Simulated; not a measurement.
Single-point calculation of WO$_{3}$

System: WO$_{3}$ (12 atoms in the cell).
Method: DFT, PBE, plane waves, PAW, no spin polarisation.

The structure derives from an entry of the Crystallography Open Database.

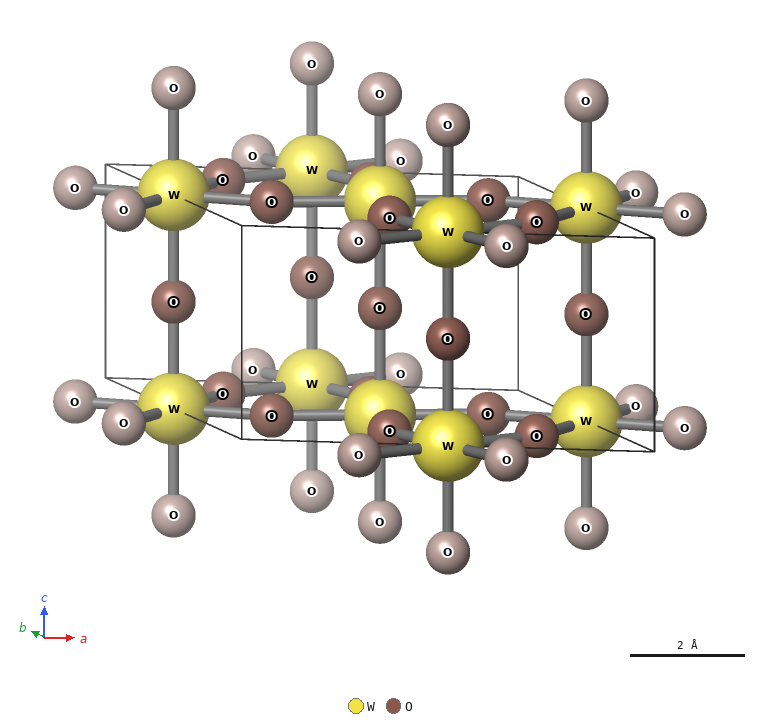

Figure 1. The input geometry (ball-and-stick view of the cell of the calculation, seen slightly off an axis; neighbours outside the cell are drawn fainter).

The input:
```yaml
crystal:
  lattice:
    - [7.4425271815, 0.0, 0.0]
    - [-3.7212635908, 6.4454176075, 0.0]
    - [0.0, 0.0, 3.8259646258]
  atoms:
    - { symbol: W, position: [0.5, 0.0, 0.0] }
    - { symbol: W, position: [0.5, 0.5, 0.0] }
    - { symbol: W, position: [0.0, 0.5, 0.0] }
    - { symbol: O, position: [0.5, 0.0, 0.5] }
    - { symbol: O, position: [0.5, 0.5, 0.5] }
    - { symbol: O, position: [0.0, 0.5, 0.5] }
    - { symbol: O, position: [0.2145179952, 0.4290359904, 0.0] }
    - { symbol: O, position: [0.7854820048, 0.2145179952, 0.0] }
    - { symbol: O, position: [0.5709640096, 0.7854820048, 0.0] }
    - { symbol: O, position: [0.7854820048, 0.5709640096, 0.0] }
    - { symbol: O, position: [0.2145179952, 0.7854820048, 0.0] }
    - { symbol: O, position: [0.4290359904, 0.2145179952, 0.0] }
basis:
  ecutwfc: 420
kpoints:
  mp_grid: { grid: [3, 3, 4] }
  band_path:
    path:
      - [[0.0, 0.0, 0.0], [0.5, 0.0, 0.0], [0.33333333, 0.33333333, 0.0], [0.0, 0.0, 0.0], [0.0, 0.0, 0.5], [0.5, 0.0, 0.5], [0.33333333, 0.33333333, 0.5], [0.0, 0.0, 0.5]]
      - [[0.5, 0.0, 0.5], [0.5, 0.0, 0.0]]
      - [[0.33333333, 0.33333333, 0.5], [0.33333333, 0.33333333, 0.0]]
    npoints: 10
hamiltonian:
  xc: pbe
scf:
  occupations: { method: fixed }
  n_extra_bands: 30
output:
  forces: true
  stress: true
  eigenvalues: true
  populations: true
  dos: { projected: true, de: 0.02, nscf_kmesh: { grid: [5, 5, 6] } }
  bader: false
  write_density: true
  write_potential: true
  elf: true
  volumetric_format: npy
```

Run on 2 threads of Intel Xeon @ 2.50GHz (Skylake/Cascade Lake), 64 GiB of memory available, shared host.

Run as:
```bash
dft run input.yaml --threads 2 --pin off --max-ram 5120MiB --backend cpu --events-out ev --progress --plain --runs-dir out
```

What the program printed:
```
scf.n_extra_bands = 30 over 48 filled bands (N_el = 96.0): the run solves 78 bands
Engine: dft, x86_64-unknown-linux-gnu
Pseudopotentials: kind: paw
Pseudopotential: W, paw, valence charge 14, recommended cutoff 420 eV (normal), W.paw
Pseudopotential: O, paw, valence charge 6, recommended cutoff 420 eV (normal), O.paw
Functional definition: PBE
  parameter kappa = 0.804
  parameter beta = 0.06672455060314922
  exchange = pbe_x(kappa = kappa, mu = beta*pi^2/3)
  correlation = pbe_c(beta = beta)
Crystal: 12 atoms, lattice volume = 183.532 Å³
Basis set: ecut = 420 eV, 3589 PW (Γ), exchange–correlation on 100×100×54 points (8 copies of the dense FFT grid, shifted against one another)
Bands: 78, of which v1, the nominal top of the filled ones, is band 48 counted from 1 (47 counted from 0)
Symmetry: 24 space group operations
Space group: P6/mmm (ITA 191), of the structure as read, at distance tolerance 5.7e-5 Å
k-points: 9 of 36
Non-local potential: W, projectors of the file, l = 0: 3, l = 1: 2, l = 2: 2, l = 3: 1
Non-local potential: O, projectors of the file, l = 0: 2, l = 1: 2, l = 2: 1
PAW form: soft (Blöchl's): semilocal exchange-correlation on the pseudo side does not see the compensation charge
PAW one-centre angular grid: W, 590 points (default); XC on 64 Gauss nodes
PAW one-centre angular grid: O, 110 points (default); XC on 64 Gauss nodes
Initial density: superposition of atomic densities (neutral atoms: chi_scale 0, normalization atom), corrected by the library's trained network
Initial wavefunctions: pseudopotential atomic-orbital guess
Functional: x = pbe(κ = 0.804, μ = 0.2195149727645171), c = pbe(β = 0.06672455060314922)
SCF iter   1: F=—  HF=-36264.699203 eV  |F-HF|=—  |Δ(HF+E_count)|=         —  Δρ=2.96e-3  dr2=5.82e-3  ethr=1.77e-3  ⟨swp⟩=4.8  Hψ=2432  notcnv=0  defer=249
preconditioner: auto → Resta (q_TF=auto, 2.449 Å⁻¹)  ε∞=3.1  [insulator: Δε(μ)=0.650 eV  Ē_g=15.952 eV  n_scr=44 (ndim 8)  ℏωp=23.3 eV  f_vac=0.267  ε∞_Penn≈3.1  vacuum switching on, ρ_ref=1.8e-2 e/Å³]
SCF iter   2: F=—  HF=-36264.700649 eV  |F-HF|=—  |Δ(HF+E_count)|=   1.45e-3  Δρ=1.59e-3  dr2=1.52e-3  ethr=6.06e-6  ⟨swp⟩=2.0  Hψ=1260  notcnv=0  defer=249
SCF iter   3: F=—  HF=-36264.701410 eV  |F-HF|=—  |Δ(HF+E_count)|=   7.61e-4  Δρ=8.61e-4  dr2=1.13e-3  ethr=1.59e-6  ⟨swp⟩=2.0  Hψ=856  notcnv=0  defer=249
SCF iter   4: F=—  HF=-36264.701258 eV  |F-HF|=—  |Δ(HF+E_count)|=   1.52e-4  Δρ=1.24e-4  dr2=1.58e-5  ethr=1.17e-6  ⟨swp⟩=2.0  Hψ=711  notcnv=0  defer=233
SCF iter   5: F=—  HF=-36264.700253 eV  |F-HF|=—  |Δ(HF+E_count)|=   1.00e-3  Δρ=7.17e-5  dr2=7.54e-6  ethr=1.64e-8  ⟨swp⟩=2.4  Hψ=903  notcnv=0  defer=190
SCF iter   6: F=—  HF=-36264.700253 eV  |F-HF|=—  |Δ(HF+E_count)|=   5.05e-7  Δρ=3.86e-5  dr2=2.03e-6  ethr=7.85e-9  ⟨swp⟩=2.0  Hψ=811  notcnv=0  defer=190
SCF iter   7: F=—  HF=-36264.700253 eV  |F-HF|=—  |Δ(HF+E_count)|=   3.55e-7  Δρ=1.04e-5  dr2=1.35e-7  ethr=2.12e-9  ⟨swp⟩=2.0  Hψ=806  notcnv=0  defer=190
SCF iter   8: F=-36264.700253 eV  HF=-36264.700253 eV  |F-HF|=2.75e-9  |Δ(HF+E_count)|=   5.36e-8  Δρ=1.28e-6  dr2=2.60e-9  ethr=1.04e-10  ⟨swp⟩=18.8  Hψ=6071  notcnv=0
SCF 1 converged in 8 iterations: F = -36264.700253 eV  dr2 = 2.60e-9
  greatest PAW one-centre occupation: 1.000 electrons in one spin orbital (limit 2), on the W atom at site 2 (counted from 0), in its partial waves of l = 0
NSCF: frozen V_eff on 93 k-points
NSCF: frozen V_eff on 20 k-points
WARN: The output density's exchange-correlation potential varies sharply where the density is thin. Do not read a vacuum level from v_tot or v_xc, or from such a field of the output density. On a cell that repeats whose density bears no net charge and no dipole along the vacuum's axis use v_es (v_loc + v_h of the components); under efield.dipole_correction with no amplitude use v_es + v_field, which holds any external_charges[].barrier, or the levels of the report's work_function block, which leave it out; under a non-zero efield.amplitude the vacuum is tilted and has no level; on a cell that repeats and bears such a dipole with no correction it is tilted too, and efield.dipole_correction with no amplitude gives each side of its ramp a level where efield: is served; in a cell that repeats whose density bears a net charge (total_charge, or a fill off its count) it is curved and has none; of a slab under crystal.periodic whose density bears no net charge use v_es, which has a level on each side, short of where the two are joined; of another it falls or rises all the way out and has none; of a slab beside external_charges read slab_vacuum_level instead, which it has where they leave it neutral. The grid or the basis barely resolves most such structure, and the values can differ between equally converged runs; as a rule a tighter scf.convergence.dr2_threshold does not remove it. Where the density itself ripples (under the LDA too) a higher basis.ecutwfc lessens it. The files hold the spikes' plane waves up to the density's cutoff. Files: v_tot_of_output_density and the like, and their columns of v_z.tsv (output.write_potential); v_xc_of_output_density and the like, and their columns of v_comp_z.tsv (output.write_potential_components). Measured: with its Gaussian average of σ = 0.25 Å subtracted twice, the exchange-correlation potential is over 0.1 eV at 591 of the grid points where the equally averaged density (valence and model cores) is under 1e-3 e/Å³, and 1.78 eV at the most among them, at an averaged density of 2.5e-4 e/Å³. The input density's (outcome.potential() and, of a run that writes arrays, v_tot and v_xc) is over 0.1 eV, so measured, at 591 points of its own thin density, 1.79 eV at the most. See output.write_potential in the manual, Limitations
SCF converged after 8 iterations
Free energy (F): -36264.700253 eV
Harris-Foulkes:  -36264.700253 eV  (|F-HF|=2.75e-9)
Internal energy: -36264.700253 eV  (E = F + TS)
E sigma→0 (E₀):  -36264.700253 eV
Fermi energy:    4.697678 eV
--- Per-component energies (eV) ---
  E_band       = -1179.911925
  E_kinetic    = 2906.054290
  E_local      = -10252.831898  (includes V_loc(G=0)·N_el)
  E_nonlocal   = 422.153300
  E_hartree    = 3992.228240
  E_xc         = -1454.777554
  E_vxc        = -1549.561131  (∫ρ·V_xc dr)
  E_paw        = -27105.638284  (= ΣΔE_a)
  E_vpaw       = -690.205558  (= ΣTr[D̂ρ^β])
  E_aug_tail   = 0.022009  (compensation charges beyond the density's cutoff)
  E_ewald      = -4771.910355
  E_smearing   = -0.000000  (= −TS)
  E_closure    = 0.000000  (closes the sum)
  Σ components = -36264.700253   (vs F -36264.700253, Δ=0.00e0)
--- Forces (eV/Å), atoms counted from 1 ---
  atom   1  W      0.00000000    -0.00000000     0.00000000
  atom   2  W     -0.00000000     0.00000000     0.00000000
  atom   3  W     -0.00000000     0.00000000     0.00000000
  atom   4  O      0.00000000     0.00000000     0.00000000
  atom   5  O     -0.00000000     0.00000000     0.00000000
  atom   6  O      0.00000000     0.00000000     0.00000000
  atom   7  O      0.00000000    -0.00013900     0.00000000
  atom   8  O      0.00012038    -0.00006950     0.00000000
  atom   9  O      0.00012038     0.00006950     0.00000000
  atom  10  O     -0.00000000     0.00013900     0.00000000
  atom  11  O     -0.00012038     0.00006950     0.00000000
  atom  12  O     -0.00012038    -0.00006950     0.00000000
  max |Σ_I F_I| component: 2.03e-18 eV/Å
--- Stress (GPa, compression-positive) ---
        0.000262       0.000000       0.000000
        0.000000       0.000262       0.000000
        0.000000       0.000000      -0.002979
  P = ⅓ Tr σ = -0.0008 GPa (-0.008 kbar)
--- Band table (eV; the first three rows and the last of 9) ---
  k-point 0: bands = ["-70.1197", "-70.1186", "-70.1186", "-34.3823", "-34.3823", "-34.3808", "-34.3225", "-34.3155", "-34.3094", "-34.3094", "-34.2755", "-34.2755", "-13.7038", "-13.2300", "-13.2300", "-12.8822", "-12.8618", "-12.8618", "-11.8061", "-11.6706", "-11.6706", "-2.1653", "-1.9826", "-1.9826", "-0.7243", "1.0668", "1.3384", "1.3384", "1.6218", "1.7932", "1.9036", "1.9036", "1.9278", "2.2675", "2.2675", "2.3482", "2.3482", "2.8810", "2.8810", "3.1530", "3.5556", "3.5556", "3.6170", "3.6170", "3.6366", "3.6851", "3.6957", "3.6957", "5.3338", "5.4292", "5.4292", "7.1313", "7.1313", "8.6671", "8.6671", "8.6864", "9.0647", "10.6722", "10.6722", "10.7505", "11.3799", "12.4939", "12.4939", "14.6074", "15.3120", "15.3120", "15.7459", "16.4767", "16.7130", "16.7130", "18.9595", "19.3336", "19.4748", "20.1458", "21.0760", "21.0760", "21.1613", "21.1613"]
  k-point 1: bands = ["-70.1196", "-70.1185", "-70.1185", "-34.3804", "-34.3804", "-34.3790", "-34.3500", "-34.3435", "-34.3435", "-34.3208", "-34.2738", "-34.2738", "-13.5262", "-13.0340", "-13.0340", "-12.4057", "-12.3978", "-12.3978", "-11.7884", "-11.6545", "-11.6545", "-2.1587", "-1.9825", "-1.9825", "-0.6839", "-0.2660", "-0.1903", "-0.0806", "-0.0806", "0.1411", "0.1411", "1.6083", "1.7252", "1.7252", "2.3444", "2.3753", "2.3753", "2.5269", "2.5875", "2.5875", "2.6862", "3.2481", "3.2481", "3.5945", "3.5945", "4.0929", "4.1241", "4.1241", "7.1527", "7.1527", "7.2835", "7.3443", "7.3443", "9.1978", "9.1978", "9.2106", "9.3591", "11.4588", "11.4588", "11.8901", "13.1090", "14.5922", "14.5922", "14.6123", "15.7747", "15.7747", "16.1331", "16.4831", "16.7681", "17.0979", "17.0979", "18.3105", "20.0426", "20.0426", "20.2003", "20.2449", "20.7717", "20.7717"]
  k-point 2: bands = ["-70.1195", "-70.1184", "-70.1184", "-34.3840", "-34.3786", "-34.3786", "-34.3772", "-34.3772", "-34.3770", "-34.3191", "-34.2721", "-34.2721", "-13.4404", "-12.9934", "-12.9934", "-11.7703", "-11.6908", "-11.6381", "-11.6381", "-11.6258", "-11.6258", "-2.2700", "-2.2700", "-2.2106", "-2.1520", "-1.8262", "-1.8262", "-0.8539", "-0.6370", "-0.5145", "-0.5145", "1.2449", "1.3390", "1.3390", "2.2177", "2.3129", "2.3129", "2.3188", "2.3961", "2.3961", "2.4164", "3.0614", "3.0614", "3.6120", "3.6120", "4.6619", "4.6977", "4.6977", "7.1693", "7.1693", "8.7318", "8.7745", "8.7745", "9.4246", "10.0318", "10.0318", "10.0479", "11.5917", "11.5917", "13.2487", "13.6193", "14.8083", "15.4761", "16.4901", "16.7910", "16.7910", "16.8352", "16.8352", "17.2030", "17.2959", "17.2959", "17.7215", "17.7215", "17.7845", "18.7257", "20.1627", "20.7303", "20.7303"]
  k-point 8: bands = ["-70.1190", "-70.1190", "-70.1184", "-34.3806", "-34.3806", "-34.3772", "-34.3662", "-34.3550", "-34.3550", "-34.3188", "-34.3188", "-34.2848", "-12.9583", "-12.9583", "-12.6215", "-12.1228", "-12.0704", "-12.0704", "-11.6586", "-11.6586", "-11.6259", "-2.2008", "-2.2008", "-2.2008", "-1.1343", "-1.1343", "-0.8722", "-0.3723", "-0.3723", "-0.2518", "0.3041", "0.3041", "0.4804", "0.4804", "0.6636", "1.0443", "1.0443", "1.1395", "1.9169", "3.4789", "3.4789", "3.6294", "3.6294", "3.8946", "4.0017", "4.3636", "4.4821", "4.4821", "7.1955", "8.5983", "8.5983", "8.9373", "8.9373", "9.0638", "9.5211", "9.6518", "9.6518", "12.4356", "13.3953", "13.3953", "14.0943", "15.1019", "15.5758", "15.5758", "15.7149", "15.7149", "15.9670", "15.9670", "16.2416", "17.2353", "17.2353", "18.5850", "18.9458", "18.9458", "19.5575", "19.5575", "19.9653", "20.8499"]
--- Löwdin populations: 12 sites ---
  site symbol       q [e]
     0      W     12.0949
     1      W     12.0949
     2      W     12.0949
     3      O      6.5931
     4      O      6.5931
     5      O      6.5931
     6      O      6.5800
     7      O      6.5800
     8      O      6.5800
     9      O      6.5800
    10      O      6.5800
    11      O      6.5800
  spilling = 0.004747 (of n_electrons = 96.000000)
```

Summary:

- outcome: converged
- space group (tolerance 0.01 Å): P6/mmm (191)
- electrons treated: 96
- free energy: −36264.7003 eV
- Fermi energy: 4.698 eV
- gap on the k-point mesh: 0.64 eV
- gap on the band path: 0.64 eV
- pressure: 0.00 GPa
- largest force (length of the vector): under 0.001 eV/Å
- wall time: 30 s (CPU time 58 s)
- peak memory: 0.99 GiB

Remarks:

These settings are looser than, or depart from, a standard set-up, so the numbers are not reference values for this system. The program warns: the exchange-correlation potential is rough where the density is thin. Spin–orbit coupling is left out, which matters for W.
